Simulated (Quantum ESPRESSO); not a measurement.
# How volume moves the moments of CuF2, part 2 of 2

Aim: follow moments and order energies of CuF2 with volume.

Quantum ESPRESSO 7.5; PBE with U = 6 eV on Cu d (ortho-atomic projectors); plane waves with GBRV 1.5 PBE potentials, no spin-orbit coupling.

So far, absolute magnetization (μB): step 2 (volume 0.92, ferro ++) 2.11; step 3 (volume 0.92, antiferro +-) 1.93.

## (5) Volume 1.08, ferro ++

Input file pw.in:

```
&CONTROL
  calculation = 'scf'
  prefix = 'pwscf'
  outdir = './tmp'
  pseudo_dir = './pseudo'
  disk_io = 'nowf'
  tprnfor = .true.
  tstress = .true.
/
&SYSTEM
  ibrav = 0
  nat = 6
  ntyp = 2
  ecutwfc = 40
  ecutrho = 280
  nbnd = 45
  occupations = 'smearing'
  smearing = 'fd'
  degauss = 0.00367493
  nspin = 2
  starting_magnetization(1) = 0.0526
  starting_magnetization(2) = 0
/
&ELECTRONS
  conv_thr = 1.2d-08
  electron_maxstep = 150
  mixing_beta = 0.3
/
ATOMIC_SPECIES
Cu     63.5460 cu_pbe_v1.2.uspp.F.UPF
F      18.9984 f_pbe_v1.4.uspp.F.UPF
CELL_PARAMETERS bohr
   6.4369213481    0.0000000000    0.0000000000
   0.0000000000    8.8022960603    0.0000000000
  -5.4032686820    0.0000000000    8.8390040650
ATOMIC_POSITIONS crystal
Cu      0.0000000000    0.0000000000    0.0000000000
Cu      0.0000000000    0.5000000000    0.5000000000
F       0.2560000000    0.3000000000    0.3000000000
F       0.7440000000    0.8000000000    0.2000000000
F       0.7440000000    0.7000000000    0.7000000000
F       0.2560000000    0.2000000000    0.8000000000
K_POINTS automatic
8 8 8 0 0 0
HUBBARD {ortho-atomic}
U Cu-3d 6.0000
```

Command:

```console
OMP_NUM_THREADS=1 mpirun -n 4 pw.x -nk 4 -in pw.in > pw.out
```

The log of the run:

```text
     [... lines left out ...]
Program PWSCF v.7.5 starts
     [... lines left out ...]
     number of atoms/cell      =            6
     [... lines left out ...]
     number of electrons       =        66.00
     number of Kohn-Sham states=           45
     kinetic-energy cutoff     =      40.0000  Ry
     charge density cutoff     =     280.0000  Ry
     scf convergence threshold =      1.2E-08
     [... lines left out ...]
      4 Sym. Ops., with inversion, found ( 2 have fractional translation)
     [... lines left out ...]
     number of k points=   170  Fermi-Dirac smearing, width (Ry)=  0.0037
     [... lines left out ...]
     iteration # 17     ecut=    40.00 Ry     beta= 0.30
     [... lines left out ...]
     Magnetic moment per site  (integrated on atomic sphere of radius R)
     atom   1 (R=0.237)  charge= 16.3493  magn=  0.8320
     atom   2 (R=0.237)  charge= 16.3493  magn=  0.8320
     atom   3 (R=0.237)  charge=  6.4190  magn=  0.0760
     atom   4 (R=0.237)  charge=  6.4190  magn=  0.0760
     atom   5 (R=0.237)  charge=  6.4190  magn=  0.0760
     atom   6 (R=0.237)  charge=  6.4190  magn=  0.0760
     [... lines left out ...]
     Tr[ns(  1)] (up, down, total) =   4.97177  4.13431  9.10608
     [... lines left out ...]
     Tr[ns(  2)] (up, down, total) =   4.97177  4.13431  9.10608
     [... lines left out ...]
     the Fermi energy is     4.8753 ev
!    total energy              =   -1001.93585817 Ry
     estimated scf accuracy    <          4.2E-09 Ry
     smearing contrib. (-TS)   =      -0.00000000 Ry
     [... lines left out ...]
     total magnetization       =     2.00 Bohr mag/cell
     absolute magnetization    =     2.11 Bohr mag/cell
     convergence has been achieved in  17 iterations
     [... lines left out ...]
     Total force =     0.010441     Total SCF correction =     0.000063
     [... lines left out ...]
          total   stress  (Ry/bohr**3)                   (kbar)     P=      -12.36
     [... lines left out ...]
```

The job ended after 3.9 min (4 MPI ranks of Arm Neoverse V2, shared host; peak memory 1 GiB).

Numbers from this step:

* smearing term TS: 3.20e-13 eV
* pressure: -1.236 GPa
* magnetization: 2 μB
* absolute magnetization: 2.111 μB
* final state: ferromagnetic
* largest moment: 0.8320 μB

## (6) The series

The runs not shown differ from these in the moved quantity alone.

States, by row:

```csv
volume,ferro ++,antiferro +-,no spin polarisation
0.92,ferromagnetic,antiferromagnetic,non-magnetic
0.96,ferromagnetic,antiferromagnetic,non-magnetic
1,ferromagnetic,antiferromagnetic,non-magnetic
1.04,ferromagnetic,antiferromagnetic,non-magnetic
1.08,ferromagnetic,antiferromagnetic,non-magnetic
```

Largest site moment against volume:

| volume (factor) | ferro ++ (μB) | antiferro +- (μB) |
| --- | --- | --- |
| 0.9200 | 0.818 | 0.798 |
| 0.9600 | 0.822 | 0.804 |
| 1.0000 | 0.826 | 0.810 |
| 1.0400 | 0.829 | 0.814 |
| 1.0800 | 0.832 | 0.818 |

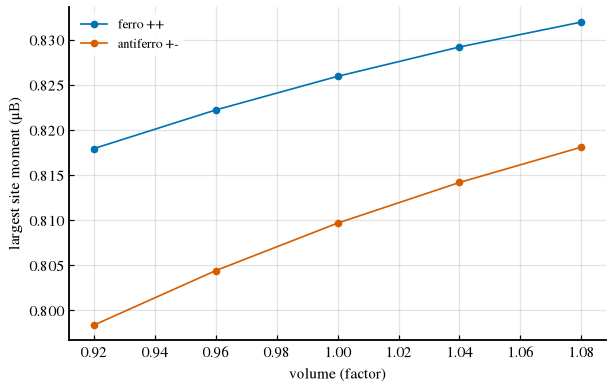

Largest site moment against volume.

Table of energy less that of the parallel start by volume; values in meV a seeded atom:

```csv
volume (factor),antiferro +-,no spin polarisation
0.9200,-24.8,803
0.9600,-22.2,824
1.0000,-19.9,841
1.0400,-18.0,854
1.0800,-16.3,865
```

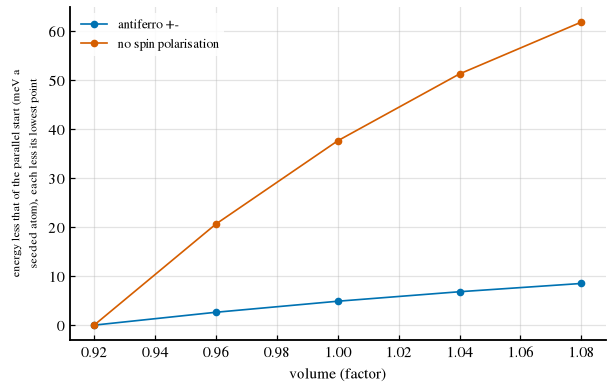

Energy less that of the parallel start, plotted against volume. Each curve is drawn from its own lowest point.

The energy over the lowest by volume; values in meV an atom:

```csv
volume (factor),ferro ++,antiferro +-,no spin polarisation
0.9200,109,100,376
0.9600,57.0,49.7,332
1.0000,25.1,18.4,305
1.0400,8.87,2.87,294
1.0800,5.43,0,294
```

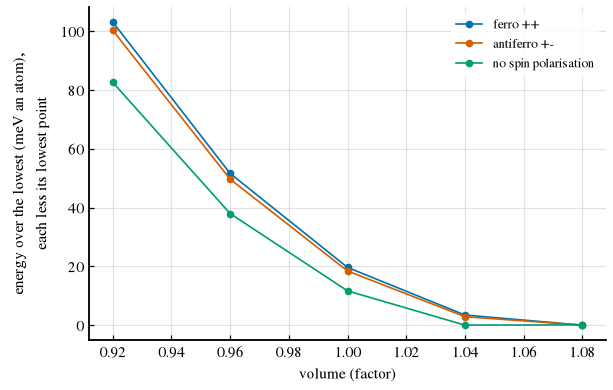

Energy over the lowest, plotted against volume. Each curve is drawn from its own lowest point.

## (7) What came out

```
moment, parallel start       : 0.818 to 0.832 μB
states met from these starts : antiferromagnetic and ferromagnetic
```

In words: The net moment of the cell goes from 2 to 2 μB. The largest moment of the start antiferro +- lies between 0.798 and 0.818 μB. The start antiferro +- lies under the parallel one at every finished point, by 16.3 to 24.8 meV a seeded atom.

[Logs and program files are shortened in this print: banners, set-up blocks, solver, clock and traceback lines can be left out without a mark of their own.]

[Logs are printed without paths, hosts, clocks, repeated set-up lines and the standing remarks that a program may print on its own settings, such as how far it seeks lower states.]

[Hosts, paths, dates, database ids (printed as entryN), source tags and the programs' standing remarks are cut or masked in the printed files.]

[Where a cell is said to come from a database of computed structures, the database is the Materials Project.]
